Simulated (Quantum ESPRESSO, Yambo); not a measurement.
Related calculations, starting from Si3NiP4 (I-42m).

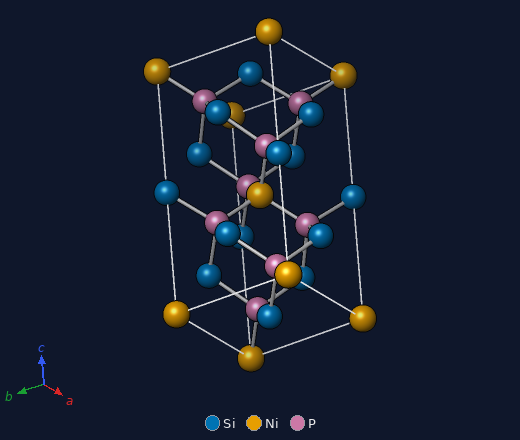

The structure (silicon blue, nickel orange, phosphorus pink). Bonds to atoms that aren't drawn are left out. Some periodic images of atoms are drawn too.

```cif
data_structure
_symmetry_space_group_name_H-M 'P 1'
_symmetry_Int_Tables_number 1
_cell_length_a 6.3319
_cell_length_b 6.3319
_cell_length_c 6.3319
_cell_angle_alpha 131.911
_cell_angle_beta 131.911
_cell_angle_gamma 70.370
_cell_volume 137.78
loop_
_atom_site_label
_atom_site_type_symbol
_atom_site_fract_x
_atom_site_fract_y
_atom_site_fract_z
_atom_site_occupancy
Si1 Si 0.50000 0.50000 0.00000 1
Si2 Si 0.25000 0.75000 0.50000 1
Si3 Si 0.75000 0.25000 0.50000 1
Ni4 Ni 0.00000 0.00000 0.00000 1
P5 P 0.63860 0.12420 0.00000 1
P6 P 0.87580 0.87580 0.51440 1
P7 P 0.12420 0.63860 0.00000 1
P8 P 0.36140 0.36140 0.48560 1
```

The cell and positions come from the Crystallography Open Database and are kept as given unless a step says otherwise.

G0W0 on LDA (4×4×4 mesh, Godby-Needs plasmon pole) with the screening cutoff raised and the other setting held. Program: Yambo 5.3.0.

```csv
run,1000 × cutoff^(−3/2) (eV^(−3/2)),G0W0 gap (eV)
"92 bands, screening to 122.5 eV",0.7376,0.509
"92 bands, screening to 95.2 eV",1.077,0.527
"92 bands, screening to 27.2 eV",7.049,0.616
```

Fit the values against 1000 × cutoff^(−3/2) by a straight line and predict the withheld run, 92 bands, screening to 47.6 eV (1000 × cutoff^(−3/2) = 3.045). How good is the prediction?

Least squares: the means are x = 2.954 and y = 0.550 eV; Σ(x − x̄)(y − ȳ) = 0.4034 and Σ(x − x̄)² = 25.21, so the slope is 0.016.

G0W0: 0.503 +0.01600 x eV, with an r.m.s. residual of 0.005 eV. It predicts 0.552 eV; the run gave 0.547 eV, a miss of −0.005 eV, 5 % of the range of the series. The prediction is good.

With all rows in place the slope between neighbours lies between +0.01031 and +0.05236, so the series is no line and its intercept is not to be trusted; the two rows nearest to it give 0.470 eV.

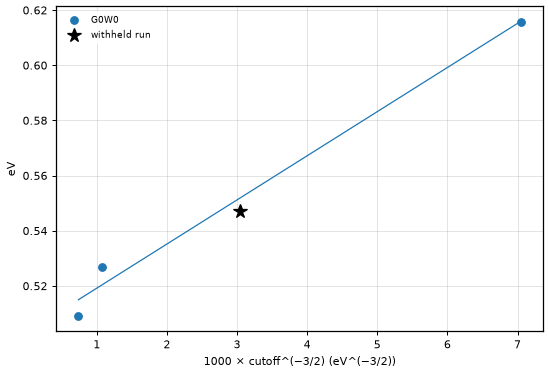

The fit and the withheld run.

Bands and cutoff are coupled, so one setting never gives the basis limit.

Limits: not at the basis limit; no spin polarisation; d states lean on the start.

Wall times in the study that this comes from, which may hold more runs than are used here (LDA, Si3NiP4, 8 atoms, cutoff 90 Ry), on shared hosts:

| program | run | k-mesh | bands | hardware | wall time |
| --- | --- | --- | --- | --- | --- |
| Quantum ESPRESSO's pw.x | SCF | 6×6×6 | – | 8 MPI ranks of Arm Neoverse V2 | 66 s |
| Quantum ESPRESSO's pw.x | states at fixed density | 4×4×4 | 292 | 8 MPI ranks of Arm Neoverse V2 | 2.1 min |

Each time is that of one step. Some steps read the files of earlier runs, which need not all be listed here.

[Paths, hosts, dates, memory and timing lines, banners, echoed tables and standing remarks are left out of the program output.]

[Logs are printed without paths, hosts, clocks, repeated set-up lines and the standing remarks that a program may print on its own settings, such as how far it seeks lower states.]

[Runs of the session that timed out or met a known fault of the program may be left out.]

[Hosts, paths, dates, database ids (printed as entryN), source tags and the programs' standing remarks are cut or masked in the printed files.]

[This study's Quantum ESPRESSO runs used version 7.5.]
